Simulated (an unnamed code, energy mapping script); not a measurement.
## Spin model of EuMg2Sb2 from collinear orders

How strongly do the moments of EuMg2Sb2 couple under PBE+U (6 eV)? The plan is to run several orders and fit a Heisenberg model.

Method: PBE with U = 6 eV on Eu f, ortho-atomic projectors; plane waves, U on orthogonalised atomic orbitals unless named otherwise, collinear spin, no spin–orbit coupling, in the unnamed code.

### 1. Starting point

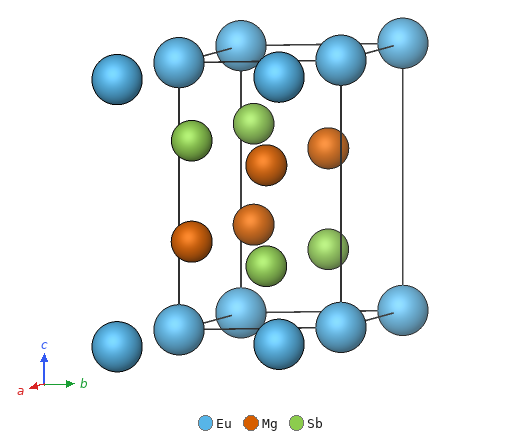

Start, viewed slightly off an axis; europium blue, magnesium orange, antimony green. 2×1×1 cells are drawn. Some periodic images of atoms are drawn too.

Structure file:

```cif
data_structure
_symmetry_space_group_name_H-M 'P-3m1'
_symmetry_Int_Tables_number 164
_cell_length_a 4.6950
_cell_length_b 4.6950
_cell_length_c 7.7240
_cell_angle_alpha 90.000
_cell_angle_beta 90.000
_cell_angle_gamma 120.000
_cell_volume 147.45
loop_
_atom_site_label
_atom_site_type_symbol
_atom_site_symmetry_multiplicity
_atom_site_Wyckoff_symbol
_atom_site_fract_x
_atom_site_fract_y
_atom_site_fract_z
_atom_site_occupancy
Eu1 Eu 1 a 0.00000 0.00000 0.00000 1
Mg1 Mg 2 d 0.33333 0.66667 0.63080 1
Sb1 Sb 2 d 0.66667 0.33333 0.74710 1
```

The U corrects the self-interaction that lets semilocal functionals spread d and f electrons too far. Its value here is typed, not computed.

### 2. Which atoms carry moments

One run in the crystal's own cell, under PBE with U = 5.4 eV on Eu f, ortho-atomic projectors, shows which elements keep a moment. Transition or f elements with 0.3 μB or more enter the spin model; moments induced on other atoms do not.

File input.yaml:

```yaml
crystal:
  lattice:
    - [4.695, 0.0, 0.0]
    - [-2.3475, 4.065989271, 0.0]
    - [0.0, 0.0, 7.724]
  atoms:
    - { symbol: Eu, position: [0.0, 0.0, 0.0], spin: 7.0 }
    - { symbol: Mg, position: [0.333333333, 0.666666667, 0.6308] }
    - { symbol: Mg, position: [0.666666667, 0.333333333, 0.3692] }
    - { symbol: Sb, position: [0.666666667, 0.333333333, 0.7471] }
    - { symbol: Sb, position: [0.333333333, 0.666666667, 0.2529] }
magnetization:
  spin_polarized: true
kpoints:
  mp_grid: { grid: [7, 7, 4] }
hamiltonian:
  xc: pbe
  hubbard:
    sites: [{ species: Eu, l: f, u_eff: 5.4 }]
    projectors: ortho-atomic
scf:
  occupations: { method: fermi_dirac, width: 0.1 }
output:
  eigenvalues: true
```

Command:

```console
dft run input.yaml --threads 4 --pin off --max-ram 8192MiB --backend cpu --events-out ev --progress --plain --runs-dir out
```

Numbers of over 12 decimals in the logs are rounded to 6 here.

The log of the run:

```text
Engine: dft, aarch64-unknown-linux-gnu
Pseudopotentials: kind: paw
Pseudopotential: Eu, paw, valence charge 17, recommended cutoff 420 eV (normal), Eu.paw
Pseudopotential: Mg, paw, valence charge 10, recommended cutoff 420 eV (normal), Mg.paw
Pseudopotential: Sb, paw, valence charge 15, recommended cutoff 420 eV (normal), Sb.paw
Functional definition: PBE
  parameter kappa = 0.804
  parameter beta = 0.066725
  exchange = pbe_x(kappa = kappa, mu = beta*pi^2/3)
  correlation = pbe_c(beta = beta)
Crystal: 5 atoms, lattice volume = 147.450 Å³
Basis set: ecut = 420 eV, 2875 PW (Γ)
Bands: 47, of which v1, the nominal top of the filled ones, is band 34 counted from 1 (33 counted from 0)
Symmetry: 12 space group operations
Space group: P-3m1 (ITA 164), of the structure as read, at distance tolerance 5.3e-5 Å
Magnetic group: BNS 164.85 (UNI 1315), of the structure as read, at distance tolerance 5.3e-5 Å
k-points: 28 of 196
Non-local potential: Eu, projectors of the file, l = 0: 3, l = 1: 2, l = 2: 2, l = 3: 3
Non-local potential: Mg, projectors of the file, l = 0: 3, l = 1: 2, l = 2: 1
Non-local potential: Sb, projectors of the file, l = 0: 2, l = 1: 2, l = 2: 2, l = 3: 2
PAW form: soft (Blöchl's): semilocal exchange-correlation on the pseudo side does not see the compensation charge
PAW one-centre angular grid: Eu, 590 points (default); XC on 64 Gauss nodes
PAW one-centre angular grid: Mg, 110 points (default); XC on 64 Gauss nodes
PAW one-centre angular grid: Sb, 590 points (default); XC on 64 Gauss nodes
Initial density: superposition of atomic densities (chi_scale 0.1, normalization cell, long waves kept (reshape's long-wave potential 0.10 eV rms))
Initial wavefunctions: pseudopotential atomic-orbital guess
Functional: x = pbe(κ = 0.804, μ = 0.219515), c = pbe(β = 0.066725)
SCF iter   1: F=—  HF=-25585.281767 eV  |F-HF|=—  |Δ(HF+E_count)|=         —  Δρ=4.26e-2 (↑4.26e-2 ↓2.33e-2)  dr2=3.58e0  dr2_m=6.70e-1  M=6.990 μB ∫|m|=7.141 μB  β_m=0.30  ethr=3.10e-3  ⟨swp⟩=6.7  Hψ=11520  notcnv=0  defer=9
preconditioner: auto → Kerker (q_TF=auto, 2.392 Å⁻¹)  [metal: Δε(μ)=0.076 eV  Ē_g=8.182 eV  σ=0.100 eV  W_gap=0.19  n_scr=34 (ndim 8)  ℏωp=14.7 eV  f_vac=0.008  D(μ)=0.35/eV (n_scr^D=0)]
spin=Collinear: Kerker preconditioning applied to the charge; magnetization (m = ρ↑ − ρ↓) channel mixes plain (no charge-response kernel on spin).
SCF iter   2: F=—  HF=-25585.413092 eV  |F-HF|=—  |Δ(HF+E_count)|=   1.31e-1  Δρ=2.58e-2 (↑2.58e-2 ↓1.61e-2)  dr2=1.53e0  dr2_m=2.64e-1  M=6.996 μB ∫|m|=7.161 μB  β_m=0.47  ethr=3.10e-3  ⟨swp⟩=3.9  Hψ=5411  notcnv=0  defer=1
[...]
SCF iter   2: F=—  HF=-25586.621224 eV  |F-HF|=—  |Δ(HF+E_count)|=   8.41e-5  Δρ=8.50e-5 (↑8.50e-5 ↓5.50e-5)  dr2=1.43e-4  dr2_m=1.23e-6  M=7.000 μB ∫|m|=7.204 μB  β_m=0.30  ethr=7.89e-8  ⟨swp⟩=2.1  Hψ=4028  notcnv=0
SCF iter   3: F=—  HF=-25586.621202 eV  |F-HF|=—  |Δ(HF+E_count)|=   2.18e-5  Δρ=2.91e-5 (↑2.91e-5 ↓2.83e-5)  dr2=3.89e-5  dr2_m=2.13e-8  M=7.000 μB ∫|m|=7.205 μB  β_m=0.41  ethr=7.89e-8  ⟨swp⟩=1.6  Hψ=2924  notcnv=0
SCF iter   4: F=—  HF=-25586.621195 eV  |F-HF|=—  |Δ(HF+E_count)|=   6.67e-6  Δρ=6.69e-6 (↑6.11e-6 ↓6.69e-6)  dr2=9.59e-7  dr2_m=2.02e-9  M=7.000 μB ∫|m|=7.205 μB  β_m=0.43  ethr=5.80e-8  ⟨swp⟩=2.0  Hψ=2918  notcnv=0
SCF iter   5: F=—  HF=-25586.621196 eV  |F-HF|=—  |Δ(HF+E_count)|=   1.27e-7  Δρ=4.10e-6 (↑4.07e-6 ↓4.10e-6)  dr2=1.16e-7  dr2_m=1.32e-9  M=7.000 μB ∫|m|=7.205 μB  β_m=0.71  ethr=1.43e-9  ⟨swp⟩=2.0  Hψ=3189  notcnv=0
SCF iter   6: F=-25586.621196 eV  HF=-25586.621196 eV  |F-HF|=1.57e-8  |Δ(HF+E_count)|=   1.71e-7  Δρ=9.10e-7 (↑8.80e-7 ↓9.10e-7)  dr2=9.30e-9  dr2_m=3.99e-11  M=7.000 μB ∫|m|=7.205 μB  ethr=1.49e-10  ⟨swp⟩=6.8  Hψ=9197  notcnv=0
SCF 1 converged in 6 iterations: F = -25586.621196 eV  dr2 = 9.30e-9
[...]
SCF converged after 13 iterations (7 of them in the search for the orbital order of the open f shells)
Magnetization: 7.0002 μB (37.0001 up, 29.9999 down)
Absolute magnetization: 7.2061 μB (∫|ρ↑−ρ↓|, with the PAW one-centre terms)
Spin contamination: 0.0139 ħ² per cell (⟨S²⟩ above its minimum at these occupations)
Per-site moments (μB) at R_I (Å): [(6.948792, 1.378234), (-0.007596, 1.177947), (-0.007596, 1.177947), (-0.023119, 1.177947), (-0.023119, 1.177947)]
Free energy (F): -25586.621196 eV
Harris-Foulkes:  -25586.621196 eV  (|F-HF|=1.57e-8)
Internal energy: -25586.618988 eV  (E = F + TS)
E sigma→0 (E₀):  -25586.620092 eV
Entropy (-TS):   -0.002208 eV (-0.442 meV/atom)
Fermi energy:    8.185259 eV
--- Per-component energies (eV) ---
  E_band       = -1106.238275
  E_kinetic    = 916.531118
  E_local      = -8838.488653  (includes V_loc(G=0)·N_el)
  E_nonlocal   = 1400.361750
  E_hartree    = 3592.197564
  E_xc         = -511.465876
  E_vxc        = -469.663584  (∫ρ·V_xc dr)
  E_hubbard    = 0.114411  (on-site DFT+U / exact-exchange correction)
  E_vhub       = -18.596610  (the Hubbard potential's part of the band-sum identity)
  E_paw        = -16132.148873  (= ΣΔE_a)
  E_vpaw       = -1280.775539  (= ΣTr[D̂ρ^β])
  E_aug_tail   = -0.000010  (compensation charges beyond the density's cutoff)
  E_ewald      = -6013.720419
  E_smearing   = -0.002208  (= −TS)
  E_closure    = 0.000000  (closes the sum)
  Σ components = -25586.621196   (vs F -25586.621196, Δ=0.00e0)
--- Band table (eV; the first three rows and the last of 56) ---
  k-point 0 ↑: bands = [... 30 lower, 6.3352, 6.3807, 6.5762, 6.5762, 7.9283, 7.9283, 7.9951, 9.3978, ... 9 higher]
  k-point 1 ↑: bands = [... 30 lower, 6.3360, 6.3807, 6.6945, 6.6945, 7.0080, 7.7023, 7.7023, 9.2958, ... 9 higher]
  k-point 2 ↑: bands = [... 30 lower, 6.3369, 6.3807, 6.4877, 6.8596, 6.8596, 7.4443, 7.4443, 9.2518, ... 9 higher]
  k-point 27 ↓: bands = [... 30 lower, 9.8842, 9.9392, 11.2247, 11.6197, 12.0012, 12.5246, 12.5579, 12.8948, ... 9 higher]
Occupation matrices written to <dir>
```

Wall time 14 s (4 threads of Arm Neoverse V2, shared host); peak memory 0.66 GiB.

Reading the cycles: dr2 is the Hartree energy of the density residual (eV), the measure of convergence; HF is the Harris–Foulkes estimate of the energy, which meets the free energy F at convergence.

Spin moment in the sphere by atom:

| atom | spin moment in the sphere (μB) |
| --- | --- |
| Eu1 | 6.95 |
| Mg2 | -0.01 |
| Mg3 | -0.01 |
| Sb4 | -0.02 |
| Sb5 | -0.02 |

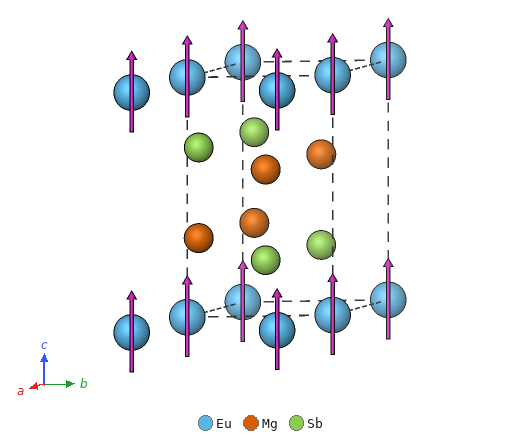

Spin moment in the sphere as arrows, the longest 6.95 μB. Up and down stand for the sign. Arrows give size and sign along the axis of quantisation, drawn up and down the page. 2×1×1 cells are drawn. Some periodic images of atoms are drawn too.

The run ends ferromagnetic; Eu carries the moments.

### 3. A run to fix the orbital filling

A corrected shell can settle in several orbital fillings. One parallel run, with an occupation width a fifth wider than the orders use, therefore is to supply the occupation matrices. All orders start from them.

Edit input.yaml of step 2 so:

```diff
@@ -18,6 +18,6 @@
   hubbard:
-    sites: [{ species: Eu, l: f, u_eff: 5.4 }]
+    sites: [{ species: Eu, l: f, u_eff: 6.0 }]
     projectors: ortho-atomic
 scf:
-  occupations: { method: fermi_dirac, width: 0.1 }
+  occupations: { method: fermi_dirac, width: 0.12 }
 output:
```

The log of the run:

```text
[...]
Crystal: 5 atoms, lattice volume = 147.450 Å³
Basis set: ecut = 420 eV, 2875 PW (Γ)
Bands: 47, of which v1, the nominal top of the filled ones, is band 34 counted from 1 (33 counted from 0)
Symmetry: 12 space group operations
[...]
k-points: 28 of 196
[...]
SCF iter   1: F=—  HF=-25585.218663 eV  |F-HF|=—  |Δ(HF+E_count)|=         —  Δρ=4.40e-2 (↑4.40e-2 ↓2.33e-2)  dr2=3.80e0  dr2_m=7.02e-1  M=6.992 μB ∫|m|=7.153 μB  β_m=0.30  ethr=3.10e-3  ⟨swp⟩=6.7  Hψ=11531  notcnv=0  defer=9
[...]
SCF iter   5: F=-25586.609523 eV  HF=-25586.609522 eV  |F-HF|=1.25e-7  |Δ(HF+E_count)|=   1.31e-7  Δρ=3.50e-6 (↑3.39e-6 ↓3.50e-6)  dr2=8.73e-8  dr2_m=8.96e-10  M=7.001 μB ∫|m|=7.207 μB  ethr=1.49e-10  ⟨swp⟩=6.1  Hψ=9830  notcnv=0
SCF 1 converged in 5 iterations: F = -25586.609523 eV  dr2 = 8.73e-8
[...]
SCF converged after 12 iterations (7 of them in the search for the orbital order of the open f shells)
Magnetization: 7.0007 μB (37.0003 up, 29.9997 down)
Absolute magnetization: 7.2083 μB (∫|ρ↑−ρ↓|, with the PAW one-centre terms)
[...]
Per-site moments (μB) at R_I (Å): [(6.952320, 1.378234), (-0.00769917, 1.177947), (-0.00769917, 1.177947), (-0.023198, 1.177947), (-0.023198, 1.177947)]
Free energy (F): -25586.609523 eV
[...]
Internal energy: -25586.604904 eV  (E = F + TS)
E sigma→0 (E₀):  -25586.607213 eV
Entropy (-TS):   -0.004618 eV (-0.924 meV/atom)
Fermi energy:    8.173303 eV
[...]
--- Band table (eV; the first three rows and the last of 56) ---
  k-point 0 ↑: bands = [... 30 lower, 6.0740, 6.1187, 6.5766, 6.5766, 7.9061, 7.9061, 7.9766, 9.3934, ... 9 higher]
  k-point 1 ↑: bands = [... 30 lower, 6.0748, 6.1187, 6.6906, 6.6906, 6.9505, 7.6772, 7.6772, 9.2955, ... 9 higher]
  k-point 2 ↑: bands = [... 30 lower, 6.0756, 6.1187, 6.2589, 6.8602, 6.8602, 7.4108, 7.4108, 9.2532, ... 9 higher]
  k-point 27 ↓: bands = [... 30 lower, 9.8856, 9.9404, 11.2261, 11.6250, 12.0061, 12.5280, 12.5620, 12.8966, ... 9 higher]
Occupation matrices written to <dir>
```

Wall time 14 s (4 threads); peak memory 0.66 GiB; 51 s of CPU time.

This step gave:

```yaml
final_state: ferromagnetic
electrons_in_the_corrected_shells: 6.974 e
largest_moment: 6.952 μB
```

### 4. Parallel start in cell A (10 atoms)

The parallel order is the zero of energy for this cell and mesh.

File input.yaml:

```yaml
crystal:
  lattice:
    - [-4.695, 0.0, 0.0]
    - [0.0, 8.131978542, 0.0]
    - [2.3475, -4.065989271, -7.724]
  atoms:
    - { symbol: Eu, position: [0.0, 0.0, 0.0], spin: 7.0 }
    - { symbol: Eu, position: [0.5, 0.5, 0.0], spin: 7.0 }
    - { symbol: Mg, position: [0.6846, 0.017933333, 0.3692] }
    - { symbol: Mg, position: [0.1846, 0.517933333, 0.3692] }
    - { symbol: Mg, position: [0.3154, 0.982066667, 0.6308] }
    - { symbol: Mg, position: [0.8154, 0.482066667, 0.6308] }
    - { symbol: Sb, position: [0.126449999, 0.793116666, 0.2529] }
    - { symbol: Sb, position: [0.62645, 0.293116667, 0.2529] }
    - { symbol: Sb, position: [0.87355, 0.206883334, 0.7471] }
    - { symbol: Sb, position: [0.37355, 0.706883334, 0.7471] }
magnetization:
  spin_polarized: true
kpoints:
  mp_grid: { grid: [7, 4, 7] }
hamiltonian:
  xc: pbe
  hubbard:
    sites:
      - { species: Eu, l: f, u_eff: 6.0 }
      - { site: 0, l: f, u_eff: 6.0, starting_ns: [{ spin: up, occupation_matrix: eu1_major }, { spin: down, occupation_matrix: eu1_minor }] }
      - { site: 1, l: f, u_eff: 6.0, starting_ns: [{ spin: up, occupation_matrix: eu1_major }, { spin: down, occupation_matrix: eu1_minor }] }
    projectors: ortho-atomic
    occupation_matrices:
      eu1_major:
        matrix:
          - [0.996, 0.0, 0.0, 0.0, 0.0, 0.0, 0.001]
          - [0.0, 0.995, 0.0, 0.0, -0.001, 0.0, 0.0]
          - [0.0, 0.0, 0.995, -0.001, 0.0, 0.0, 0.0]
          - [0.0, 0.0, -0.001, 0.995, 0.0, 0.0, 0.0]
          - [0.0, -0.001, 0.0, 0.0, 0.995, 0.0, 0.0]
          - [0.0, 0.0, 0.0, 0.0, 0.0, 0.996, 0.0]
          - [0.001, 0.0, 0.0, 0.0, 0.0, 0.0, 0.995]
      eu1_minor:
        matrix:
          - [0.001, 0.0, 0.0, 0.0, 0.0, 0.0, 0.0]
          - [0.0, 0.001, 0.0, 0.0, 0.0, 0.0, 0.0]
          - [0.0, 0.0, 0.001, 0.0, 0.0, 0.0, 0.0]
          - [0.0, 0.0, 0.0, 0.002, 0.0, 0.0, 0.0]
          - [0.0, 0.0, 0.0, 0.0, 0.002, 0.0, 0.0]
          - [0.0, 0.0, 0.0, 0.0, 0.0, 0.001, 0.0]
          - [0.0, 0.0, 0.0, 0.0, 0.0, 0.0, 0.001]
scf:
  occupations: { method: fermi_dirac, width: 0.1 }
output:
  eigenvalues: true
  write_density: true
  write_potential: true
  elf: true
  volumetric_format: npy
```

The log of the run:

```text
[...]
Crystal: 10 atoms, lattice volume = 294.900 Å³
Basis set: ecut = 420 eV, 5771 PW (Γ)
Bands: 89, of which v1, the nominal top of the filled ones, is band 67 counted from 1 (66 counted from 0)
Symmetry: 8 space group operations
[...]
k-points: 60 of 196
[...]
Starting moments: Σ|m| = 14 μB on 2 of 10 sites
[...]
SCF iter   1: F=—  HF=-51170.716888 eV  |F-HF|=—  |Δ(HF+E_count)|=         —  Δρ=1.72e-1 (↑1.72e-1 ↓1.28e-1)  dr2=1.05e1  dr2_m=6.01e1  M=14.011 μB ∫|m|=15.224 μB  β_m=1.00  ethr=3.10e-3  ⟨swp⟩=6.7  Hψ=45422  notcnv=0
[...]
SCF iter   5: F=—  HF=-51170.456357 eV  |F-HF|=—  |Δ(HF+E_count)|=    3.55e0  Δρ=3.57e-3 (↑1.35e-3 ↓3.57e-3)  dr2=2.37e-2  dr2_m=1.39e-2  M=14.001 μB ∫|m|=14.446 μB  β_m=0.30  ethr=5.61e-5  ⟨swp⟩=2.5  Hψ=19254  notcnv=0  defer=884
[...]
spin-set hold released at iteration 5 (site moments contracting): the magnetisation degrees of freedom join the quasi-Newton model from the next iteration; the mixer history was flushed
SCF iter   6: F=—  HF=-51171.714957 eV  |F-HF|=—  |Δ(HF+E_count)|=    1.26e0  Δρ=3.56e-3 (↑2.01e-3 ↓3.56e-3)  dr2=1.14e-2  dr2_m=1.98e-2  M=14.000 μB ∫|m|=14.431 μB  β_m=0.62  ethr=1.77e-5  ⟨swp⟩=2.0  Hψ=16863  notcnv=0  defer=884
[...]
SCF iter  12: F=-51173.222097 eV  HF=-51173.222097 eV  |F-HF|=1.12e-7  |Δ(HF+E_count)|=   1.89e-6  Δρ=3.08e-6 (↑2.56e-6 ↓3.08e-6)  dr2=8.74e-8  dr2_m=1.23e-8  M=14.000 μB ∫|m|=14.414 μB  ethr=7.46e-11  ⟨swp⟩=16.9  Hψ=60186  notcnv=0
SCF 1 converged in 12 iterations: F = -51173.222097 eV  dr2 = 8.74e-8
[...]
SCF converged after 12 iterations
Magnetization: 14.0004 μB (74.0002 up, 59.9998 down)
Absolute magnetization: 14.4157 μB (∫|ρ↑−ρ↓|, with the PAW one-centre terms)
[...]
Per-site moments (μB) at R_I (Å): [(6.952234, 1.378234), (6.952234, 1.378234), (-0.00775519, 1.177947), (-0.00775519, 1.177947), (-0.00775519, 1.177947), (-0.00775519, 1.177947), (-0.023076, 1.177947), (-0.023076, 1.177947), (-0.023076, 1.177947), (-0.023076, 1.177947)]
Free energy (F): -51173.222097 eV
[...]
Internal energy: -51173.218729 eV  (E = F + TS)
E sigma→0 (E₀):  -51173.220413 eV
Entropy (-TS):   -0.003368 eV (-0.337 meV/atom)
Fermi energy:    8.185091 eV
[...]
--- Specified on-site occupations, and those of the state reported ---
  electrons in the specified blocks: 13.9520 specified, 13.9490 found
  site 0 (l=f) ↓: largest change of an orbital's occupation 0.0009; electrons 0.0090 specified, 0.0070 found; spectral distance 0.0013
[...]
site 0 (l=f) ↑: largest change of an orbital's occupation 0.0004; electrons 6.9670 specified, 6.9675 found; spectral distance 0.0005
[...]
--- Band table (eV; the first three rows and the last of 120) ---
  k-point 0 ↑: bands = [... 63 lower, 6.0864, 6.0881, 6.1017, 6.1193, 6.5764, 6.5765, 7.0859, 7.1081, ... 18 higher]
  k-point 1 ↑: bands = [... 63 lower, 6.0871, 6.0921, 6.1037, 6.1193, 6.6160, 6.6162, 6.9129, 7.0445, ... 18 higher]
  k-point 2 ↑: bands = [... 63 lower, 6.0880, 6.1051, 6.1192, 6.2476, 6.5280, 6.7209, 6.7210, 6.7745, ... 18 higher]
  k-point 59 ↓: bands = [... 63 lower, 10.0716, 10.1191, 10.6789, 10.9945, 11.3034, 11.4923, 11.6753, 12.6951, ... 18 higher]
Occupation matrices written to <dir>
```

The job ended after 74 s (4 threads; peak memory 2.7 GiB; 4.7 min of CPU time).

Spin moment in the sphere by atom:

| atom | spin moment in the sphere (μB) |
| --- | --- |
| Eu1 | 6.95 |
| Eu2 | 6.95 |
| Mg3 | -0.01 |
| Mg4 | -0.01 |
| Mg5 | -0.01 |
| Mg6 | -0.01 |
| Sb7 | -0.02 |
| Sb8 | -0.02 |
| Sb9 | -0.02 |
| Sb10 | -0.02 |

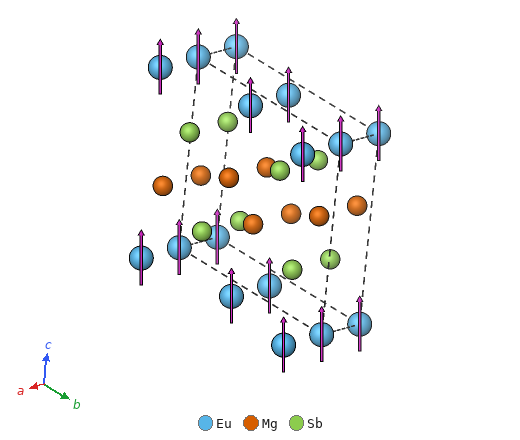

Spin moment in the sphere as arrows, the longest 6.95 μB. Up and down stand for the sign. Arrows give size and sign along the axis of quantisation, drawn up and down the page. 2×1×1 cells are drawn. Some periodic images of atoms are drawn too.

The run ends ferromagnetic.

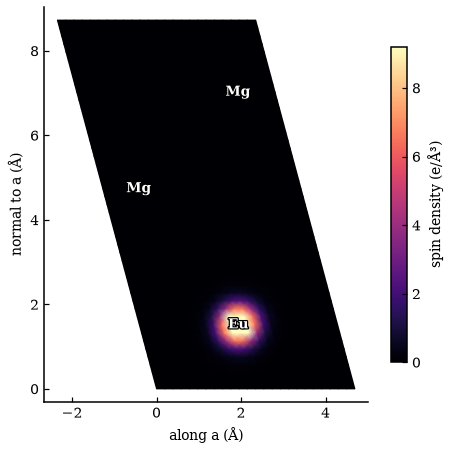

Spin density in the ac plane at fractional y = 0.500, with atoms of Eu and Mg within 0.2 Å of it. The map starts off the cell's origin, so that atoms lie inside it.

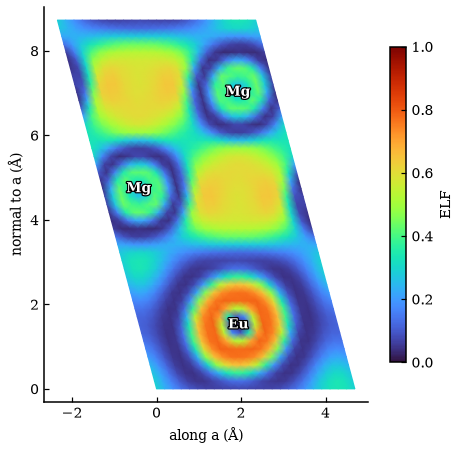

ELF in the ac plane at fractional y = 0.500, with atoms of Eu and Mg within 0.2 Å of it. It is the smooth field of the valence electrons, not physical close to the nuclei. The map starts off the cell's origin, so that atoms lie inside it.

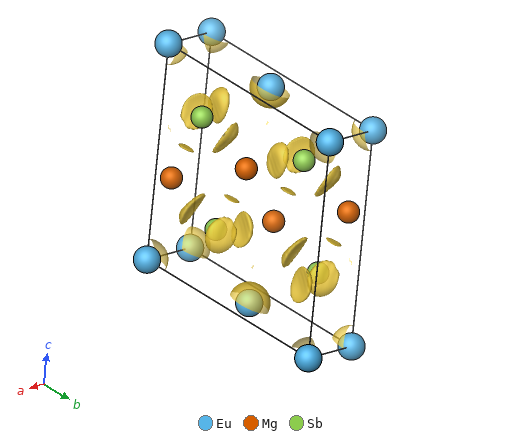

Surface of ELF = 0.72.

(Continued in part 2 of 3.)

[Logs and program files are shortened in this print: banners, set-up blocks, solver, clock and traceback lines can be left out without a mark of their own.]

[Logs are printed without paths, hosts, clocks, repeated set-up lines and the standing remarks that a program may print on its own settings, such as how far it seeks lower states.]

[Hosts, paths, dates, database ids (printed as entryN), source tags and the programs' standing remarks are cut or masked in the printed files.]

[Where a cell is said to come from a database of computed structures, the database is the Materials Project.]
